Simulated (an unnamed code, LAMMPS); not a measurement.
**Molecular dynamics of amorphous 73P2O5-20PbO-7Al2O3 (mol %) (88 atoms)**

How do the atoms of amorphous 73P2O5-20PbO-7Al2O3 (mol %) (88 atoms) move, and what local order do they keep?

Method: Kohn-Sham DFT, LDA, PAW (set soft_2), plane waves, in the unnamed code.

## Step 1: The starting structure

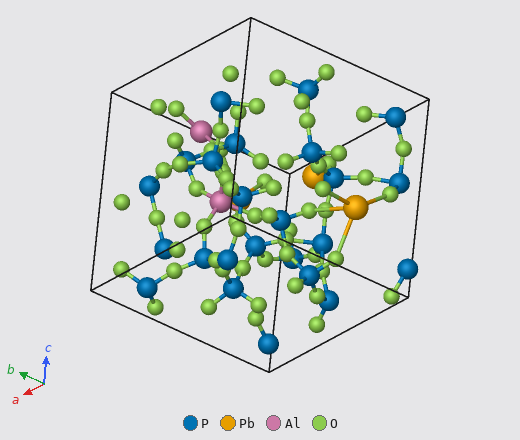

Start, viewed from a free direction; phosphorus blue, lead orange, aluminium pink, oxygen green. Bonds to atoms that aren't drawn are left out. Some periodic images of atoms are drawn too.

The cell holds 88 atoms: 22 P, 3 Pb, 2 Al and 61 O. Its edges and angles: a = 10.776 Å, b = 10.776 Å, c = 10.776 Å, α = 90.0°, β = 90.0°, γ = 90.0°. 88 atoms (22 P, 3 Sr, 2 Al, 61 O) placed at random at 2.63 g/cm³, melted at 5000 K for 10 ps at fixed volume with the Morse and Coulomb pair potential with partial charges (Pedone, Malavasi, Menziani, Cormack and Segre, J. Phys. Chem. B 110, 11780 (2006)). Quenched from 5000 K to 300 K at 10 K/ps and fixed volume, held 10 ps at zero pressure, then minimised at fixed cell. Then Sr was replaced by Pb and the cell scaled by 1.008 (the potential has no terms for the new elements, so the cell is a start for a DFT relaxation).

What the set-up can't give: The quench rate of 10 K/ps far exceeds what a furnace or splat quench reaches, so expect more defects and frozen-in strain than in a real sample. The starting topology of bonds comes from the classical model, and needn't be the one that DFT or experiment would give. Sampling is at Γ alone, for a cell whose shortest periodic width is 11 Å. No spin–orbit coupling is included, so levels derived from the heavy atoms are approximate.

## Step 2: How the cell was made

A classical potential makes the cell.

This step: classical MD, Morse and Coulomb pair potential with partial charges (Pedone, Malavasi, Menziani, Cormack and Segre, J. Phys. Chem. B 110, 11780 (2006)) (LAMMPS 22 Jul 2025 - Update 4).

Contents of in.lmp:

```
# melt-quench of P22Sr3Al2O61
units metal
atom_style charge
boundary p p p
region box block 0 10.7634 0 10.7634 0 10.7634
create_box 4 box
mass 1 30.9738   # P
mass 2 87.6200   # Sr
mass 3 26.9815   # Al
mass 4 15.9990   # O
create_atoms 1 random 22 411068 NULL overlap 1.5 maxtry 2000
create_atoms 2 random 3 411075 NULL overlap 1.5 maxtry 2000
create_atoms 3 random 2 411082 NULL overlap 1.5 maxtry 2000
create_atoms 4 random 61 411089 NULL overlap 1.5 maxtry 2000
pair_style hybrid/overlay pedone 5.5 coul/long 8.0
pair_coeff * * coul/long
pair_coeff 1 4 pedone 0.831326 2.585833 1.800790 1   # P-O
pair_coeff 2 4 pedone 0.019623 1.886000 3.328330 3   # Sr-O
pair_coeff 3 4 pedone 0.361581 1.900442 2.164818 0.9   # Al-O
pair_coeff 4 4 pedone 0.042395 1.379316 3.618701 22   # O-O
set type 1 charge 3
set type 2 charge 1.2
set type 3 charge 1.8
set type 4 charge -1.2
kspace_style pppm 1.0e-4
neigh_modify delay 0 every 1 check yes
thermo_style custom step time temp pe press density
thermo_modify norm yes
timestep 0.002
thermo 100
min_style cg
minimize 1e-4 1e-4 200 2000
reset_timestep 0
velocity all create 5000 411069 mom yes dist gaussian
# [... 14 lines left out ...]
thermo 1666
fix md all npt temp 300 300 0.2 iso 0 0 2
run 5000 post no
unfix md
thermo 100
min_style cg
minimize 0 1e-3 2000 20000
write_dump all custom glass.dump id type xs ys zs modify sort id
```

Launch:

```console
> lmp -in in.lmp -log none -nocite
```

What it wrote:

```text
LAMMPS (22 Jul 2025 - Update 4)
Created orthogonal box = (0 0 0) to (10.7634 10.7634 10.7634)
Created 22 atoms
Created 3 atoms
Created 2 atoms
Created 61 atoms
PPPM initialization ...
  G vector (1/distance) = 0.38346739
  grid = 12 12 12
  estimated relative force accuracy = 7.2967264e-05
   Step          Time           Temp          PotEng         Press         Density
         0   0              0             -4.2556265      618003.48      2.628988
        95   0.19           0             -20.880464      24441.124      2.628988
Loop on 1 MPI rank(s) for 95 steps with 88 atoms
Minimization stats:
  Stopping criterion = energy tolerance
[... 37 lines left out ...]
    244902   489.804        333.47515     -21.205322      75.79792       2.6737411
    246000   492            287.20564     -21.206501      13174.81       2.6835008
Loop on 1 MPI rank(s) for 5000 steps with 88 atoms
   Step          Time           Temp          PotEng         Press         Density
    246000   492            287.20564     -21.206502      13173.965      2.6835008
    246013   492.026        287.20564     -21.245102      530.12057      2.6835008
Loop on 1 MPI rank(s) for 13 steps with 88 atoms
Minimization stats:
  Stopping criterion = linesearch alpha is zero
  Energy initial, next-to-last, final =
     -21.2065023998649   -21.245101855703   -21.245101855703
  Force two-norm initial, final = 17.932866 1.1238575
  Iterations, force evaluations = 13 63
```

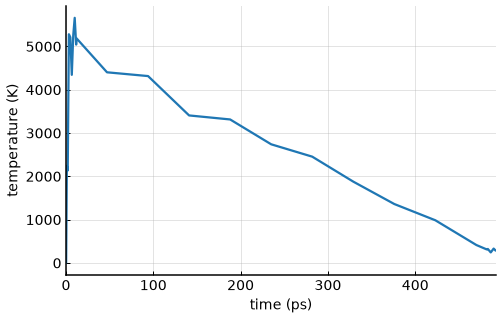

Temperature, plotted against time.

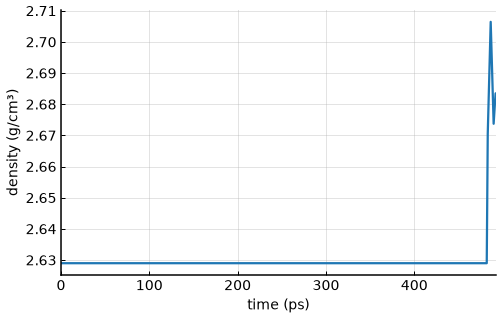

Density against time.

## Step 3: Single point at the start

The forces at the start show how far the geometry lies from a minimum of this functional.

Contents of input.yaml:

```yaml
crystal:
  lattice:
    - [10.77554, 0.0, 0.0]
    - [0.0, 10.77554, 0.0]
    - [0.0, 0.0, 10.77554]
  atoms:
    - { symbol: P, position: [0.35655, 0.87349, 0.46344] }
    - { symbol: P, position: [0.05824, 0.12863, 0.87818] }
    - { symbol: P, position: [0.33518, 0.75256, 0.00721] }
    - { symbol: P, position: [0.3729, 0.46592, 0.33773] }
    - { symbol: P, position: [0.18021, 0.82062, 0.23972] }
    - { symbol: P, position: [0.53361, 0.11383, 0.42509] }
    - { symbol: P, position: [0.16147, 0.9989, 0.63775] }
    - { symbol: P, position: [0.82371, 0.82388, 0.02164] }
    - { symbol: P, position: [0.81103, 0.06984, 0.47395] }
    - { symbol: P, position: [0.21875, 0.49843, 0.92419] }
    - { symbol: P, position: [0.32991, 0.31026, 0.10819] }
    - { symbol: P, position: [0.98656, 0.63663, 0.35493] }
    - { symbol: P, position: [0.48736, 0.08166, 0.13477] }
    - { symbol: P, position: [0.39422, 0.18851, 0.67397] }
    - { symbol: P, position: [0.67009, 0.54324, 0.80537] }
    - { symbol: P, position: [0.73709, 0.32741, 0.4027] }
    - { symbol: P, position: [0.71789, 0.43683, 0.1373] }
    - { symbol: P, position: [0.23877, 0.42953, 0.64522] }
    - { symbol: P, position: [0.98909, 0.75231, 0.62513] }
    - { symbol: P, position: [0.70316, 0.7737, 0.63377] }
    - { symbol: P, position: [0.59145, 0.69625, 0.13385] }
    - { symbol: P, position: [0.00093, 0.01862, 0.13606] }
    - { symbol: Pb, position: [0.08448, 0.27244, 0.3739] }
    - { symbol: Pb, position: [0.68862, 0.0841, 0.83612] }
    - { symbol: Pb, position: [0.88934, 0.33774, 0.69282] }
    - { symbol: Al, position: [0.55189, 0.66925, 0.41628] }
    - { symbol: Al, position: [0.92562, 0.55066, 0.95866] }
    - { symbol: O, position: [0.28274, 0.62494, 0.95718] }
    - { symbol: O, position: [0.06726, 0.87193, 0.6316] }
    - { symbol: O, position: [0.64602, 0.34274, 0.06492] }
    - { symbol: O, position: [0.50966, 0.11927, 0.27669] }
    - { symbol: O, position: [0.99583, 0.69001, 0.49254] }
    - { symbol: O, position: [0.15061, 0.23332, 0.88546] }
    - { symbol: O, position: [0.31279, 0.36016, 0.40802] }
    - { symbol: O, position: [0.10938, 0.07786, 0.53005] }
    - { symbol: O, position: [0.8481, 0.78442, 0.63829] }
    - { symbol: O, position: [0.95731, 0.13064, 0.20271] }
    - { symbol: O, position: [0.4434, 0.9848, 0.4343] }
    - { symbol: O, position: [0.82393, 0.2084, 0.41894] }
    - { symbol: O, position: [0.60717, 0.04706, 0.07304] }
    - { symbol: O, position: [0.24248, 0.77815, 0.11805] }
    - { symbol: O, position: [0.82429, 0.09563, 0.61089] }
    - { symbol: O, position: [0.2354, 0.47531, 0.78498] }
    - { symbol: O, position: [0.46919, 0.16106, 0.5512] }
    - { symbol: O, position: [0.39779, 0.39349, 0.20777] }
    - { symbol: O, position: [0.11213, 0.37419, 0.61567] }
    - { symbol: O, position: [0.41506, 0.19733, 0.08316] }
    - { symbol: O, position: [0.05291, 0.05369, 0.00411] }
    - { symbol: O, position: [0.6724, 0.72151, 0.5056] }
    - { symbol: O, position: [0.862, 0.65754, 0.29557] }
    - { symbol: O, position: [0.74031, 0.3828, 0.27078] }
    - { symbol: O, position: [0.46476, 0.72206, 0.06642] }
    - { symbol: O, position: [0.02348, 0.50206, 0.34974] }
    - { symbol: O, position: [0.26763, 0.85251, 0.34915] }
    - { symbol: O, position: [0.33451, 0.31941, 0.66036] }
    - { symbol: O, position: [0.90734, 0.71022, 0.00161] }
    - { symbol: O, position: [0.70144, 0.77397, 0.08113] }
    - { symbol: O, position: [0.77606, 0.41629, 0.50119] }
    - { symbol: O, position: [0.28342, 0.09651, 0.67264] }
    - { symbol: O, position: [0.33047, 0.84485, 0.90527] }
    - { symbol: O, position: [0.30158, 0.57763, 0.28992] }
    - { symbol: O, position: [0.26902, 0.91021, 0.56983] }
    - { symbol: O, position: [0.49686, 0.51604, 0.3881] }
    - { symbol: O, position: [0.80952, 0.51972, 0.83662] }
    - { symbol: O, position: [0.02489, 0.66265, 0.72548] }
    - { symbol: O, position: [0.60795, 0.58714, 0.92325] }
    - { symbol: O, position: [0.63387, 0.88991, 0.66357] }
    - { symbol: O, position: [0.43265, 0.75877, 0.48373] }
    - { symbol: O, position: [0.88114, 0.96684, 0.41499] }
    - { symbol: O, position: [0.39637, 0.97468, 0.13987] }
    - { symbol: O, position: [0.92802, 0.17953, 0.86019] }
    - { symbol: O, position: [0.66673, 0.05199, 0.44595] }
    - { symbol: O, position: [0.67209, 0.66252, 0.72136] }
    - { symbol: O, position: [0.89795, 0.92019, 0.10218] }
    - { symbol: O, position: [0.2942, 0.40469, 0.00533] }
    - { symbol: O, position: [0.5622, 0.7374, 0.26692] }
    - { symbol: O, position: [0.61023, 0.25928, 0.41554] }
    - { symbol: O, position: [0.79804, 0.88272, 0.89827] }
    - { symbol: O, position: [0.09703, 0.04067, 0.7697] }
    - { symbol: O, position: [0.63904, 0.55961, 0.15419] }
    - { symbol: O, position: [0.10309, 0.9387, 0.20209] }
    - { symbol: O, position: [0.47538, 0.16898, 0.78458] }
    - { symbol: O, position: [0.84034, 0.47125, 0.07553] }
    - { symbol: O, position: [0.61559, 0.43378, 0.74064] }
    - { symbol: O, position: [0.0815, 0.72605, 0.28498] }
    - { symbol: O, position: [0.27668, 0.539, 0.56819] }
    - { symbol: O, position: [0.21467, 0.25948, 0.16903] }
    - { symbol: O, position: [0.08213, 0.50719, 0.95852] }
kpoints:
  mp_grid: { grid: [1, 1, 1] }
hamiltonian:
  xc: lda
scf:
  occupations: { method: fermi_dirac, width: 0.025 }
output:
  forces: true
```

Launch:

```console
> dft run input.yaml --threads 4 --pin off --max-ram 8192MiB --backend cpu --events-out ev --progress --plain --runs-dir out
```

What it wrote:

```text
Engine: dft, aarch64-unknown-linux-gnu
Pseudopotentials: kind: paw
Pseudopotential: P, paw, valence charge 5, recommended cutoff 420 eV (normal), P.paw
Pseudopotential: Pb, paw, valence charge 14, recommended cutoff 420 eV (normal), Pb.paw
Pseudopotential: Al, paw, valence charge 3, recommended cutoff 420 eV (normal), Al.paw
Pseudopotential: O, paw, valence charge 6, recommended cutoff 420 eV (normal), O.paw
[... 3 lines on functional and potentials left out ...]
Crystal: 88 atoms, lattice volume = 1251.172 Å³
Basis set: ecut = 420 eV, 24405 PW (Γ)
Bands: 350, of which v1, the nominal top of the filled ones, is band 262 counted from 1 (261 counted from 0)
Symmetry: 1 space group operations
Space group: P1 (ITA 1), of the structure as read, at distance tolerance 1.1e-4 Å
k-points: 1
[... 13 lines on functional and potentials left out ...]
Initial density: superposition of atomic densities (neutral atoms: chi_scale 0, normalization atom), corrected by the library's trained network
Initial wavefunctions: pseudopotential atomic-orbital guess
Functional: x = slater, c = lda
SCF iter   1: F=—  HF=-85690.242348 eV  |F-HF|=—  |Δ(HF+E_count)|=         —  Δρ=1.26e-2  dr2=1.91e0  ethr=1.77e-3  ⟨swp⟩=7.0  Hψ=1838  notcnv=0  defer=66
preconditioner: auto → Resta (q_TF=auto, 2.360 Å⁻¹)  ε∞=3.3  [insulator: Δε(μ)=2.298 eV  Ē_g=15.986 eV  σ=0.025 eV  W_gap=1.00  n_scr=256 (ndim 8)  ℏωp=24.0 eV  f_vac=0.185  D(μ)=0.00/eV (n_scr^D=0)  ε∞_Penn≈3.3]
SCF iter   2: F=—  HF=-85689.721992 eV  |F-HF|=—  |Δ(HF+E_count)|=   5.20e-1  Δρ=4.06e-3  dr2=1.80e-1  ethr=3.64e-4  ⟨swp⟩=3.0  Hψ=590  notcnv=0  defer=83
SCF iter   3: F=—  HF=-85689.674609 eV  |F-HF|=—  |Δ(HF+E_count)|=   4.74e-2  Δρ=1.96e-3  dr2=6.31e-2  ethr=3.44e-5  ⟨swp⟩=5.0  Hψ=625  notcnv=0  defer=37
automatic band count: iteration 3 solves 304 bands in place of 350: the levels show a gap, and the empty bands left out lie too high to hold charge; the band table lists the bands solved (type scf.n_extra_bands for more)
SCF iter   4: F=—  HF=-85689.655438 eV  |F-HF|=—  |Δ(HF+E_count)|=   1.92e-2  Δρ=1.06e-3  dr2=1.32e-2  ethr=1.20e-5  ⟨swp⟩=4.0  Hψ=499  notcnv=0  defer=37
SCF iter   5: F=—  HF=-85689.652469 eV  |F-HF|=—  |Δ(HF+E_count)|=   2.97e-3  Δρ=2.93e-4  dr2=1.15e-3  ethr=2.52e-6  ⟨swp⟩=4.0  Hψ=608  notcnv=0  defer=36
SCF iter   6: F=—  HF=-85689.652555 eV  |F-HF|=—  |Δ(HF+E_count)|=   8.61e-5  Δρ=1.40e-4  dr2=2.22e-4  ethr=2.19e-7  ⟨swp⟩=3.0  Hψ=592  notcnv=0  defer=36
SCF iter   7: F=—  HF=-85689.652562 eV  |F-HF|=—  |Δ(HF+E_count)|=   6.33e-6  Δρ=5.23e-5  dr2=3.20e-5  ethr=4.23e-8  ⟨swp⟩=3.0  Hψ=590  notcnv=0  defer=36
SCF iter   8: F=—  HF=-85689.650514 eV  |F-HF|=—  |Δ(HF+E_count)|=   2.05e-3  Δρ=1.70e-5  dr2=3.99e-6  ethr=6.10e-9  ⟨swp⟩=3.0  Hψ=595  notcnv=0  defer=36
SCF iter   9: F=—  HF=-85689.650516 eV  |F-HF|=—  |Δ(HF+E_count)|=   2.21e-6  Δρ=9.56e-6  dr2=1.15e-6  ethr=7.61e-10  ⟨swp⟩=3.0  Hψ=531  notcnv=0  defer=36
SCF iter  10: F=—  HF=-85689.650517 eV  |F-HF|=—  |Δ(HF+E_count)|=   2.89e-7  Δρ=2.57e-6  dr2=1.04e-7  ethr=2.19e-10  ⟨swp⟩=3.0  Hψ=584  notcnv=0  defer=36
SCF iter  11: F=-85689.650517 eV  HF=-85689.650517 eV  |F-HF|=2.07e-8  |Δ(HF+E_count)|=   8.15e-8  Δρ=1.95e-6  dr2=4.04e-8  ethr=1.91e-11  ⟨swp⟩=5.0  Hψ=1090  notcnv=0
SCF 1 converged in 11 iterations: F = -85689.650517 eV  dr2 = 4.04e-8
  greatest PAW one-centre occupation: 0.984 electrons in one spin orbital (limit 2), on the Pb atom at site 24 (counted from 0), in its partial waves of l = 2
SCF converged after 11 iterations
Free energy (F): -85689.650517 eV
Harris-Foulkes:  -85689.650517 eV  (|F-HF|=2.07e-8)
Internal energy: -85689.650517 eV  (E = F + TS)
E sigma→0 (E₀):  -85689.650517 eV
Fermi energy:    4.414979 eV
--- Per-component energies (eV) ---
  E_band       = -3112.205243
  E_kinetic    = 13353.740145
  E_local      = -38764.871519  (includes V_loc(G=0)·N_el)
  E_nonlocal   = 4825.933548
  E_hartree    = 14219.408226
  E_xc         = -6506.854071
  E_vxc        = -7490.784231  (∫ρ·V_xc dr)
  E_paw        = -52079.298936  (= ΣΔE_a)
  E_vpaw       = -3475.196425  (= ΣTr[D̂ρ^β])
  E_aug_tail   = 0.157310  (compensation charges beyond the density's cutoff)
  E_ewald      = -20746.237454
  E_core_change = 8.372236  (= ΣΔE_core)
  E_smearing   = -0.000000  (= −TS)
  E_closure    = 0.000000  (closes the sum)
  Σ components = -85689.650517   (vs F -85689.650517, Δ=0.00e0)
--- Forces (eV/Å), atoms counted from 1 ---
  atom   1  P      1.65072941     0.97397676     1.42587720
  atom   2  P      1.27560840     4.48142775    -0.52761347
  atom   3  P      0.75471310     2.05169293    -3.01385961
  atom   4  P     -3.08440587     1.51732392    -0.48470131
  atom   5  P     -1.18063891    -1.18631420     0.76811458
  atom   6  P      2.22925792     0.77355383    -1.12276655
  atom   7  P     -1.91945706     3.88010985    -3.17532042
  atom   8  P      1.50629284    -1.08825387    -3.93323167
  atom   9  P      0.62497576    -1.16299463     1.20949896
  atom  10  P     -0.62617775    -0.16361380    -0.41858537
  atom  11  P     -2.07167768    -0.75542893     6.09924743
  atom  12  P     -3.95661237    -3.06341257    -0.39450587
  atom  13  P     -0.83292612    -4.53410120     0.16677619
  atom  14  P     -1.21617491    -1.28250274     1.31229751
[...]
atom  87  O      0.31994949     0.40391877    -0.84816088
  atom  88  O      1.05440072    -0.18703694    -0.15461167
  max |Σ_I F_I| component: 8.23e-5 eV/Å
```

Run time: 12 s. Hardware: 4 threads of Arm Neoverse V2, shared host; peak memory 1.4 GiB; 47 s of CPU time.

Numbers from this run:

* free energy: -85689.6505 eV
* free energy per atom: -973.7460 eV/atom
* SCF cycles: 11
* r.m.s. force component: 1.393 eV/Å
* longest force: 6.486 eV/Å
* Fermi energy: 4.415 eV

The r.m.s. force component of 1.4 eV/Å sets the starting point.

Length of the force by element:

```
element  coordination  atoms  mean length of the force (eV/Å)  spread  least  most
     Al           all      2                             1.93   0.793   1.14  2.72
      O           all     61                             1.60   0.848  0.142  4.20
      P           all     22                             3.39    1.44  0.771  6.49
     Pb           all      3                            0.959   0.608  0.280  1.76
```

(Continued in part 2 of 3.)

[Logs are printed without paths, hosts, clocks, repeated set-up lines and the standing remarks that a program may print on its own settings, such as how far it seeks lower states.]

[Hosts, paths, dates, database ids (printed as entryN), source tags and the programs' standing remarks are cut or masked in the printed files.]
